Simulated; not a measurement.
# Charge state 0 of Cl_O in SiO2 (P3_221)

Aim: the structure, spin and electronic states of Cl_O in SiO2 (P3_221) with charge 0. The model is a cell of 72 host atoms with 1 O taken out and 1 Cl put in.

Main program and level: unnamed code; plane-wave PAW DFT, PBEsol, HSE06 and PBE0; relaxation and single points of a defect supercell.

## Step 1: The starting structure

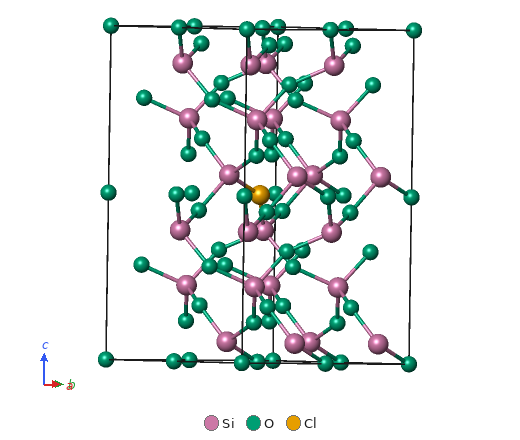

The starting structure, seen slightly off an axis (silicon pink, oxygen teal, chlorine orange). Bonds to atoms that aren't drawn are left out. Some periodic images of atoms are drawn too.

The cell holds 72 atoms: 24 Si, 47 O and 1 Cl. Its edges and angles: a = 9.896 Å, b = 9.896 Å, c = 10.882 Å, α = 90.0°, β = 90.0°, γ = 120.0°. It derives from SiO2 (space group P3_221). Nearest the centre at fractional (0.294, 0.427, 0.441): Cl5 at 0.00 Å, Si11 at 1.62 Å, Si21 at 1.62 Å, O17 at 2.63 Å, O7 at 2.64 Å, O25 at 2.64 Å, O27 at 2.65 Å, O4 at 2.67 Å.

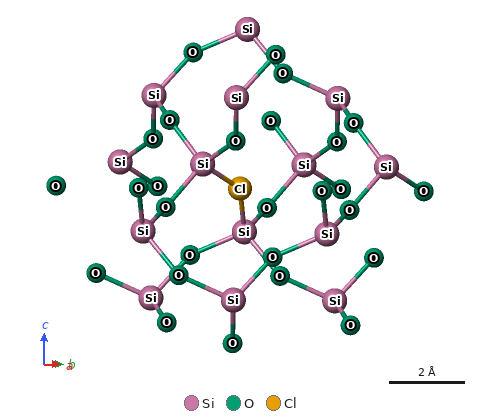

The atoms within 5 Å of the centre. Bonds to atoms that aren't drawn are left out.

As a file:

```xyz
72
Lattice="9.8965 0.0000 0.0000 -4.9482 8.5706 0.0000 0.0000 0.0000 10.8825" Properties=species:S:1:pos:R:3 pbc="T T T"
Si   -1.1635    2.0152    1.8137
Si    1.3106    2.2701    0.0000
Si    2.3270    0.0000    3.6275
O    -1.0939    3.1405    2.9817
Cl    0.7926    3.6624    4.7954
O     0.3013    1.7677    1.1679
O     1.3802    1.1448    4.2733
O     2.7754    2.5176    0.6458
O     3.2668    0.6229    2.4595
Si   -1.1635    2.0152    7.2550
Si    1.3106    2.2701    5.4412
Si    2.3270    0.0000    9.0687
O    -1.0939    3.1405    8.4229
O     0.7926    3.6624   10.2367
O     0.3013    1.7677    6.6092
O     1.3802    1.1448    9.7145
O     2.7754    2.5176    6.0870
O     3.2668    0.6229    7.9008
Si   -3.6376    6.3005    1.8137
Si   -1.1635    6.5554    0.0000
Si   -0.1471    4.2853    3.6275
O    -3.5680    7.4258    2.9817
O    -1.6815    7.9477    4.7954
O    -2.1728    6.0530    1.1679
O    -1.0939    5.4301    4.2733
O     0.3013    6.8029    0.6458
O     0.7926    4.9082    2.4595
Si   -3.6376    6.3005    7.2550
Si   -1.1635    6.5554    5.4412
Si   -0.1471    4.2853    9.0687
O    -3.5680    7.4258    8.4229
O    -1.6815    7.9477   10.2367
O    -2.1728    6.0530    6.6092
O    -1.0939    5.4301    9.7145
O     0.3013    6.8029    6.0870
O     0.7926    4.9082    7.9008
Si    3.7848    2.0152    1.8137
Si    6.2589    2.2701    0.0000
Si    7.2752    0.0000    3.6275
O     3.8543    3.1405    2.9817
O     5.7409    3.6624    4.7954
O     5.2495    1.7677    1.1679
O     6.3284    1.1448    4.2733
O     7.7236    2.5176    0.6458
O     8.2150    0.6229    2.4595
Si    3.7848    2.0152    7.2550
Si    6.2589    2.2701    5.4412
Si    7.2752    0.0000    9.0687
O     3.8543    3.1405    8.4229
O     5.7409    3.6624   10.2367
O     5.2495    1.7677    6.6092
O     6.3284    1.1448    9.7145
O     7.7236    2.5176    6.0870
O     8.2150    0.6229    7.9008
Si    1.3106    6.3005    1.8137
Si    3.7848    6.5554    0.0000
Si    4.8011    4.2853    3.6275
O     1.3802    7.4258    2.9817
O     3.2668    7.9477    4.7954
O     2.7754    6.0530    1.1679
O     3.8543    5.4301    4.2733
O     5.2495    6.8029    0.6458
O     5.7409    4.9082    2.4595
Si    1.3106    6.3005    7.2550
Si    3.7848    6.5554    5.4412
Si    4.8011    4.2853    9.0687
O     1.3802    7.4258    8.4229
O     3.2668    7.9477   10.2367
O     2.7754    6.0530    6.6092
O     3.8543    5.4301    9.7145
O     5.2495    6.8029    6.0870
O     5.7409    4.9082    7.9008
```

Known beforehand: the electronic dielectric constant, (2.49, 2.49, 2.52), and the static one, (4.63, 4.63, 4.85), from a response run on this crystal (DFPT, PBEsol) at that run's own cell.

The cell's shortest repeat is 9.9 Å.

The total moment is held at 1 μB.

## Step 2: Relaxing the atoms, PBEsol

Each atom starts 0.05 Å or so off its site in a random direction. Forces are taken at one point at (¼, ¼, ¼). The electron count is odd, so at least one spin is unpaired; this run locks the moment at 1 μB.

q0_M1.relax/input.yaml reads:

```yaml
crystal:
  lattice:
    - [4.94823701, 0.0, 0.0]
    - [-2.4741185, 4.28529895, 0.0]
    - [0.0, 0.0, 5.44124108]
  atoms:
    - { symbol: Si, position: [0.0, 0.470263, 0.333333] }
    - { symbol: Si, position: [0.529737, 0.529737, 0.0] }
    - { symbol: Si, position: [0.470263, 0.0, 0.666667] }
    - { symbol: O, position: [0.145358, 0.732865, 0.547981] }
    - { symbol: O, position: [0.587508, 0.854642, 0.881314] }
    - { symbol: O, position: [0.267135, 0.412492, 0.214648] }
    - { symbol: O, position: [0.412492, 0.267135, 0.785352] }
    - { symbol: O, position: [0.854642, 0.587508, 0.118686] }
    - { symbol: O, position: [0.732865, 0.145358, 0.452019] }
  supercell: [2, 2, 2]
  defects: [{ substitution: { at: 4, symbol: Cl } }]
basis:
  ecutwfc: 420
  xc_grid: 2
hamiltonian:
  xc: pbesol
  pseudopotentials: { kind: paw, paw: { folder: soft_1 }, xc_functional: pbe }
kpoints:
  mp_grid: { grid: [1, 1, 1], shift: [0.25, 0.25, 0.25] }
magnetization:
  spin_polarized: true
  initial_magnetization: 1
  spin_locking: { lock_magnetization: hard }
scf:
  occupations: { method: fixed }
  max_iter: 100
output:
  forces: true
  charged_corrections:
    epsilon: [2.49, 2.49, 2.52]
    static_epsilon: [4.63, 4.63, 4.85]
    defect_position: [0.293754, 0.427321, 0.440657]
relax:
  f_tol: 0.02
  max_steps: 60
  random_displacement: { amplitude: 0.05, seed: 6290 }
checkpoint:
  write: "../q0_M1.relax.run"
  compress: false
  write_wavefunctions: true
  write_every: 100000
```

Launch:

```sh
dft run input.yaml --threads 8 --pin off --max-ram 18841MiB --backend cpu --events-out ev --progress --plain --runs-dir out
```

Numbers of over 12 decimals in the logs are rounded to 6 here.

What it wrote:

```text
[... repeated set-up lines and file paths are left out, and long positions are rounded to six places ...]
Engine: dft, aarch64-unknown-linux-gnu
Pseudopotentials: kind: paw
Pseudopotential: Si, paw, valence charge 4, recommended cutoff 420 eV (normal), soft_1/Si.paw
Pseudopotential: O, paw, valence charge 6, recommended cutoff 420 eV (normal), soft_1/O.paw
Pseudopotential: Cl, paw, valence charge 7, recommended cutoff 420 eV (normal), soft_1/Cl.paw
Functional definition: PBEsol
  exchange = pbesol_x
  correlation = pbesol_c
Crystal: 72 atoms, lattice volume = 923.038 Å³
Basis set: ecut = 420 eV, 18049 PW (Γ), exchange–correlation on 144×144×150 points (8 copies of the dense FFT grid, shifted against one another)
Bands: 265, of which v1, the nominal top of the filled ones, is band 193 counted from 1 (192 counted from 0)
Symmetry: 1 space group operations
k-points: 1
Non-local potential: Si, projectors of the file, l = 0: 2, l = 1: 2, l = 2: 1
Non-local potential: O, projectors of the file, l = 0: 2, l = 1: 2, l = 2: 1
Non-local potential: Cl, projectors of the file, l = 0: 2, l = 1: 2, l = 2: 1
PAW form: soft (Blöchl's): semilocal exchange-correlation on the pseudo side does not see the compensation charge
PAW frozen core: Si, regenerated for the run's functional, and the local potential with it (the file was generated under x = pbe(κ = 0.804, μ = 0.219515), c = pbe(β = 0.066725))
PAW frozen core: O, regenerated for the run's functional, and the local potential with it (the file was generated under x = pbe(κ = 0.804, μ = 0.219515), c = pbe(β = 0.066725))
PAW frozen core: Cl, regenerated for the run's functional, and the local potential with it (the file was generated under x = pbe(κ = 0.804, μ = 0.219515), c = pbe(β = 0.066725))
PAW one-centre angular grid: Si, 110 points (default); XC on 64 Gauss nodes
PAW one-centre angular grid: O, 110 points (default); XC on 64 Gauss nodes
PAW one-centre angular grid: Cl, 110 points (default); XC on 64 Gauss nodes
Initial density: superposition of atomic densities (chi_scale 0.1, normalization cell, long waves kept (reshape's long-wave potential 0.22 eV rms))
Starting moments: Σ|m| = 1 μB on 72 of 72 sites
Initial wavefunctions: pseudopotential atomic-orbital guess
Functional: x = pbesol(κ = 0.804, μ = 0.123457), c = pbesol(β = 0.046)
SCF iter   1: F=—  HF=-42437.749791 eV  |F-HF|=—  |Δ(HF+E_count)|=         —  Δρ=6.11e-2 (↑6.04e-2 ↓6.11e-2)  dr2=1.23e2  dr2_m=1.50e-1  M=1.000 μB ∫|m|=1.039 μB  β_m=0.30  ethr=3.10e-3  ⟨swp⟩=7.5  Hψ=2061  notcnv=0  defer=138
preconditioner: auto → Resta (q_TF=auto, 2.358 Å⁻¹)  ε∞=3.2  [insulator: Δε(μ)=0.075 eV  Ē_g=14.061 eV  n_scr=212 (ndim 8)  ℏωp=20.8 eV  f_vac=0.004  ε∞_Penn≈3.2]
spin=Collinear: Resta preconditioning applied to the charge; magnetization (m = ρ↑ − ρ↓) channel mixes plain (no charge-response kernel on spin).
SCF iter   2: F=—  HF=-42409.932703 eV  |F-HF|=—  |Δ(HF+E_count)|=    2.78e1  Δρ=2.93e-2 (↑2.91e-2 ↓2.93e-2)  dr2=2.93e1  dr2_m=7.66e-2  M=1.000 μB ∫|m|=1.033 μB  β_m=0.42  ethr=3.10e-3  ⟨swp⟩=3.0  Hψ=946  notcnv=0  defer=140
SCF iter   3: F=—  HF=-42403.157376 eV  |F-HF|=—  |Δ(HF+E_count)|=    6.78e0  Δρ=1.23e-2 (↑1.23e-2 ↓1.20e-2)  dr2=2.84e0  dr2_m=1.42e-2  M=1.000 μB ∫|m|=1.177 μB  β_m=0.67  ethr=3.10e-3  ⟨swp⟩=3.0  Hψ=848  notcnv=0  defer=140
SCF iter   4: F=—  HF=-42402.995119 eV  |F-HF|=—  |Δ(HF+E_count)|=   1.62e-1  Δρ=1.37e-3 (↑1.27e-3 ↓1.37e-3)  dr2=5.55e-2  dr2_m=1.21e-3  M=1.000 μB ∫|m|=1.120 μB  β_m=0.81  ethr=7.38e-4  ⟨swp⟩=4.0  Hψ=1022  notcnv=0  defer=141
SCF iter   5: F=—  HF=-42403.050381 eV  |F-HF|=—  |Δ(HF+E_count)|=   5.53e-2  Δρ=6.43e-4 (↑6.14e-4 ↓6.43e-4)  dr2=1.15e-2  dr2_m=1.12e-4  M=1.000 μB ∫|m|=1.065 μB  β_m=0.84  ethr=1.44e-5  ⟨swp⟩=4.0  Hψ=829  notcnv=0  defer=141
SCF iter   6: F=—  HF=-42403.058887 eV  |F-HF|=—  |Δ(HF+E_count)|=   8.51e-3  Δρ=3.89e-4 (↑3.86e-4 ↓3.89e-4)  dr2=3.89e-3  dr2_m=1.61e-5  M=1.000 μB ∫|m|=1.055 μB  β_m=0.75  ethr=2.98e-6  ⟨swp⟩=3.0  Hψ=795  notcnv=0  defer=141
SCF iter   7: F=—  HF=-42403.058502 eV  |F-HF|=—  |Δ(HF+E_count)|=   3.85e-4  Δρ=7.63e-5 (↑7.63e-5 ↓6.98e-5)  dr2=1.74e-4  dr2_m=3.14e-6  M=1.000 μB ∫|m|=1.054 μB  β_m=0.86  ethr=1.01e-6  ⟨swp⟩=2.0  Hψ=769  notcnv=0  defer=141
SCF iter   8: F=—  HF=-42403.058794 eV  |F-HF|=—  |Δ(HF+E_count)|=   2.92e-4  Δρ=3.63e-5 (↑3.63e-5 ↓3.60e-5)  dr2=3.61e-5  dr2_m=1.31e-7  M=1.000 μB ∫|m|=1.054 μB  β_m=0.77  ethr=4.53e-8  ⟨swp⟩=2.5  Hψ=790  notcnv=0  defer=141
SCF iter   9: F=—  HF=-42403.058810 eV  |F-HF|=—  |Δ(HF+E_count)|=   1.62e-5  Δρ=1.02e-5 (↑1.01e-5 ↓1.02e-5)  dr2=2.91e-6  dr2_m=4.45e-8  M=1.000 μB ∫|m|=1.054 μB  β_m=0.75  ethr=2.60e-9  ⟨swp⟩=5.0  Hψ=1694  notcnv=0
SCF iter  10: F=-42403.058814 eV  HF=-42403.058813 eV  |F-HF|=4.24e-7  |Δ(HF+E_count)|=   3.07e-6  Δρ=2.41e-6 (↑2.41e-6 ↓2.14e-6)  dr2=1.94e-7  dr2_m=4.54e-9  M=1.000 μB ∫|m|=1.054 μB  ethr=7.57e-10  ⟨swp⟩=3.5  Hψ=1213  notcnv=0
SCF 1 converged in 10 iterations: F = -42403.058814 eV  dr2 = 1.94e-7
  greatest PAW one-centre occupation: 0.926 electrons in one spin orbital (limit 2), on the Cl atom at site 4 (counted from 0), in its partial waves of l = 0
relax step   1: F+E_penalty+E_count = -42403.05881378 eV  Δ(F+E_penalty+E_count) = +0.000e0 eV  max|allowed force component| = 1.613e1 eV/Å  Δτ_max = 0.0000 Å  (10 SCF iters, dr2 threshold 1.00e-5 eV, accepted)
[... the SCF cycles and remarks between the steps are left out from here to the last step ...]
relax step   2: F+E_penalty+E_count = -42410.74501158 eV  Δ(F+E_penalty+E_count) = -7.686e0 eV  max|allowed force component| = 7.051e0 eV/Å  Δτ_max = 0.1970 Å  (10 SCF iters, dr2 threshold 1.00e-4 eV, accepted)
relax step   3: F+E_penalty+E_count = -42413.91655531 eV  Δ(F+E_penalty+E_count) = -3.172e0 eV  max|allowed force component| = 1.366e0 eV/Å  Δτ_max = 0.1948 Å  (6 SCF iters, dr2 threshold 1.00e-4 eV, accepted)
relax step   4: F+E_penalty+E_count = -42414.55500146 eV  Δ(F+E_penalty+E_count) = -6.384e-1 eV  max|allowed force component| = 7.380e-1 eV/Å  Δτ_max = 0.2000 Å  (7 SCF iters, dr2 threshold 1.00e-4 eV, accepted)
relax step   5: F+E_penalty+E_count = -42414.77886819 eV  Δ(F+E_penalty+E_count) = -2.239e-1 eV  max|allowed force component| = 4.990e-1 eV/Å  Δτ_max = 0.2000 Å  (7 SCF iters, dr2 threshold 3.40e-5 eV, accepted)
relax step   6: F+E_penalty+E_count = -42414.85135043 eV  Δ(F+E_penalty+E_count) = -7.248e-2 eV  max|allowed force component| = 4.128e-1 eV/Å  Δτ_max = 0.0787 Å  (6 SCF iters, dr2 threshold 7.27e-5 eV, accepted)
[...]
relax step  10: F+E_penalty+E_count = -42415.36511532 eV  Δ(F+E_penalty+E_count) = -1.315e-1 eV  max|allowed force component| = 7.080e-1 eV/Å  Δτ_max = 0.2000 Å  (6 SCF iters, dr2 threshold 1.00e-4 eV, accepted)
relax step  11: F+E_penalty+E_count = -42415.36008996 eV  Δ(F+E_penalty+E_count) = +5.025e-3 eV  max|allowed force component| = 9.771e-1 eV/Å  Δτ_max = 0.1410 Å  (6 SCF iters, dr2 threshold 1.00e-4 eV, rejected (line search))
relax step  12: F+E_penalty+E_count = -42415.42233636 eV  Δ(F+E_penalty+E_count) = -5.722e-2 eV  max|allowed force component| = 3.473e-1 eV/Å  Δτ_max = 0.0705 Å  (9 SCF iters, accepted)
relax step  13: F+E_penalty+E_count = -42415.44452158 eV  Δ(F+E_penalty+E_count) = -2.219e-2 eV  max|allowed force component| = 2.169e-1 eV/Å  Δτ_max = 0.0976 Å  (6 SCF iters, dr2 threshold 2.90e-5 eV, accepted)
relax step  14: F+E_penalty+E_count = -42415.44148481 eV  Δ(F+E_penalty+E_count) = +3.037e-3 eV  max|allowed force component| = 2.787e-1 eV/Å  Δτ_max = 0.1500 Å  (7 SCF iters, dr2 threshold 1.13e-5 eV, rejected (line search))
relax step  15: F+E_penalty+E_count = -42415.46159241 eV  Δ(F+E_penalty+E_count) = -1.707e-2 eV  max|allowed force component| = 5.466e-2 eV/Å  Δτ_max = 0.0724 Å  (9 SCF iters, accepted)
relax step  16: F+E_penalty+E_count = -42415.46280012 eV  Δ(F+E_penalty+E_count) = -1.208e-3 eV  max|allowed force component| = 3.873e-2 eV/Å  Δτ_max = 0.0182 Å  (7 SCF iters, accepted)
relax step  17: F+E_penalty+E_count = -42415.46256624 eV  Δ(F+E_penalty+E_count) = +2.339e-4 eV  max|allowed force component| = 5.821e-2 eV/Å  Δτ_max = 0.0277 Å  (7 SCF iters, rejected (line search))
SCF iter   1: F=—  HF=-42415.465302 eV  |F-HF|=—  |Δ(HF+E_count)|=         —  Δρ=2.80e-4 (↑2.67e-4 ↓2.80e-4)  dr2=1.89e-3  dr2_m=4.95e-5  M=1.000 μB ∫|m|=1.040 μB  β_m=0.30  ethr=4.81e-6  ⟨swp⟩=6.0  Hψ=1250  notcnv=0  defer=141
SCF iter   2: F=—  HF=-42415.465005 eV  |F-HF|=—  |Δ(HF+E_count)|=   2.97e-4  Δρ=1.98e-4 (↑1.90e-4 ↓1.98e-4)  dr2=9.29e-4  dr2_m=2.60e-5  M=1.000 μB ∫|m|=1.040 μB  β_m=0.65  ethr=4.91e-7  ⟨swp⟩=1.5  Hψ=547  notcnv=0  defer=141
SCF iter   3: F=—  HF=-42415.464771 eV  |F-HF|=—  |Δ(HF+E_count)|=   2.34e-4  Δρ=3.71e-5 (↑3.65e-5 ↓3.71e-5)  dr2=3.25e-5  dr2_m=3.59e-7  M=1.000 μB ∫|m|=1.040 μB  β_m=0.64  ethr=2.41e-7  ⟨swp⟩=2.5  Hψ=689  notcnv=0  defer=141
SCF iter   4: F=—  HF=-42415.463784 eV  |F-HF|=—  |Δ(HF+E_count)|=   9.86e-4  Δρ=1.40e-5 (↑1.40e-5 ↓1.40e-5)  dr2=4.85e-6  dr2_m=1.02e-7  M=1.000 μB ∫|m|=1.040 μB  β_m=0.69  ethr=8.44e-9  ⟨swp⟩=2.0  Hψ=767  notcnv=0  defer=136
SCF iter   5: F=—  HF=-42415.463785 eV  |F-HF|=—  |Δ(HF+E_count)|=   4.63e-7  Δρ=4.69e-6 (↑4.69e-6 ↓4.36e-6)  dr2=6.79e-7  dr2_m=1.28e-8  M=1.000 μB ∫|m|=1.040 μB  β_m=0.71  ethr=1.26e-9  ⟨swp⟩=2.5  Hψ=686  notcnv=0  defer=136
SCF iter   6: F=—  HF=-42415.463785 eV  |F-HF|=—  |Δ(HF+E_count)|=   2.09e-7  Δρ=1.90e-6 (↑1.86e-6 ↓1.90e-6)  dr2=1.21e-7  dr2_m=8.91e-10  M=1.000 μB ∫|m|=1.040 μB  β_m=0.78  ethr=2.60e-11  ⟨swp⟩=5.0  Hψ=1794  notcnv=0
SCF iter   7: F=-42415.463785 eV  HF=-42415.463785 eV  |F-HF|=9.63e-9  |Δ(HF+E_count)|=   3.36e-8  Δρ=1.00e-6 (↑1.00e-6 ↓9.59e-7)  dr2=2.94e-8  dr2_m=8.05e-11  M=1.000 μB ∫|m|=1.040 μB  ethr=2.60e-11  ⟨swp⟩=4.0  Hψ=1599  notcnv=0
SCF 18 converged in 7 iterations: F = -42415.463785 eV  dr2 = 2.94e-8
relax step  18: F+E_penalty+E_count = -42415.46378500 eV  Δ(F+E_penalty+E_count) = -9.849e-4 eV  max|allowed force component| = 1.761e-2 eV/Å  Δτ_max = 0.0134 Å  (7 SCF iters, accepted)
NSCF: frozen V_eff on 1 k-points
the band table was solved once a step of the walk had ended and its energy, with any forces and stress, was formed, with the checks that follow a solve (2876 applications of the Hamiltonian). They found nothing against the state; [...]
SCF converged after 7 iterations
Stability checked in part: among states of this total moment the steps that led to this state did not find it unstable. No probe was made; neither looks for a lower state of another moment (fixed_total_moment; see scf.lower_state_search)
Magnetization: 1.0000 μB (193.0000 up, 192.0000 down)
Absolute magnetization: 1.0408 μB (∫|ρ↑−ρ↓|, with the PAW one-centre terms)
Spin contamination: 0.0018 ħ² per cell (⟨S²⟩ above its minimum at these occupations)
Per-site moments (μB) at R_I (Å): [(5.047564139788313e-5, 0.666454), (2.5540684822276052e-5, 0.668447), (0.00334699, 0.666622), [... 69 left out ...]
Free energy (F): -42415.463785 eV
Harris-Foulkes:  -42415.463785 eV  (|F-HF|=9.63e-9)
Internal energy: -42415.463785 eV  (E = F + TS)
E sigma→0 (E₀):  -42415.463785 eV
Fermi energy:    6.049659 (↑ 6.049659, ↓ 2.458623) eV
--- Per-component energies (eV) ---
  E_band       = -1659.059618
  E_kinetic    = 9276.837213
  E_local      = -23152.682063  (includes V_loc(G=0)·N_el)
  E_nonlocal   = 3039.986947
  E_hartree    = 8440.564202
  E_xc         = -4796.450341
  E_vxc        = -5560.066024  (∫ρ·V_xc dr)
  E_paw        = -20018.352265  (= ΣΔE_a)
  E_vpaw       = -2144.302296  (= ΣTr[D̂ρ^β])
  E_aug_tail   = 0.039281  (compensation charges beyond the density's cutoff)
  E_ewald      = -15207.901179
  E_core_change = 2.494421  (= ΣΔE_core)
  E_smearing   = -0.000000  (= −TS)
  E_closure    = 0.000000  (closes the sum)
  Σ components = -42415.463785   (vs F -42415.463785, Δ=0.00e0)
--- Forces (eV/Å), atoms counted from 1 ---
  atom   1  Si    -0.00238013     0.00447395     0.00106436
  atom   2  Si     0.00296487    -0.00222368    -0.00614323
  [... 1 atom left out ...]
  atom   4  O     -0.00236212    -0.00587640    -0.00119771
  atom   5  Cl     0.01761335     0.00074423     0.00671362
  [... 1 atom left out ...]
  atom   7  O     -0.00446053     0.00158016    -0.00208231
  [... 3 atoms left out ...]
  atom  11  Si     0.00477971    -0.01561188     0.01163636
  [... 3 atoms left out ...]
  atom  15  O      0.00778555    -0.00023027    -0.00651056
  [... 1 atom left out ...]
  atom  17  O     -0.00419447     0.01145254    -0.00942872
  [... 3 atoms left out ...]
  atom  21  Si    -0.00525850    -0.00046719    -0.01510672
  [... 3 atoms left out ...]
  atom  25  O     -0.00081739     0.00120411     0.00753702
  [... 1 atom left out ...]
  atom  27  O     -0.01370739    -0.00503987     0.00704456
  [... 8 atoms left out ...]
  atom  36  O      0.00237720    -0.00352621    -0.00273346
  [... 36 atoms left out ...]
  max |Σ_I F_I| component: 2.50e-5 eV/Å
--- Band table (eV) ---
  k-point 0 ↑: bands = ["-16.7219", "-16.5940", "-16.5374", "-16.4899", [... 257 left out ...] "14.0393", "14.0953", "14.1161", "14.1617"]
  k-point 0 ↓: bands = ["-16.7202", "-16.5919", "-16.5356", "-16.4878", [... 257 left out ...] "14.0519", "14.1097", "14.1283", "14.1854"]
--- Relaxed structure (18 steps of the walk, 15 accepted, 0 SCFs on fresh bases) ---
  F+E_penalty+E_count = -42415.46378500 eV   max|allowed force component| = 1.761e-2 eV/Å
  atoms:
    - { symbol: Si, position: [-0.000236, 0.233566, 0.167689] }
    - { symbol: Si, position: [0.269884, 0.272491, 0.001253] }
    [... 1 atom left out ...]
    - { symbol: O, position: [0.075774, 0.362279, 0.278755] }
    - { symbol: Cl, position: [0.408293, 0.505849, 0.395974] }
    [... 1 atom left out ...]
    - { symbol: O, position: [0.188696, 0.120529, 0.401649] }
    [... 3 atoms left out ...]
    - { symbol: Si, position: [0.241350, 0.246769, 0.515291] }
    [... 3 atoms left out ...]
    - { symbol: O, position: [0.120453, 0.169521, 0.632938] }
    [... 1 atom left out ...]
    - { symbol: O, position: [0.415157, 0.280744, 0.560252] }
    [... 3 atoms left out ...]
    - { symbol: Si, position: [0.232758, 0.522832, 0.311105] }
    [... 3 atoms left out ...]
    - { symbol: O, position: [0.192510, 0.630934, 0.396214] }
    [... 1 atom left out ...]
    - { symbol: O, position: [0.326050, 0.600033, 0.185433] }
    [... 8 atoms left out ...]
    - { symbol: O, position: [0.361526, 0.564702, 0.720408] }
    [... 36 atoms left out ...]
```

Run time: 3.8 min. Hardware: 8 threads of Arm Neoverse V1, shared host; peak memory 2.8 GiB; 29 min of CPU time.

(Continued in part 2 of 3.)

[Logs are printed without paths, hosts, clocks, repeated set-up lines and the standing remarks that a program may print on its own settings, such as how far it seeks lower states.]

[Hosts, paths, dates, database ids (printed as entryN), source tags and the programs' standing remarks are cut or masked in the printed files.]

[A defect's name tells the site on which it was built; relaxed atoms can leave that site.]

[For some hosts the program warned that the k-mesh of the response run may be too coarse for force constants and the static dielectric constant; such warnings are not shown here.]
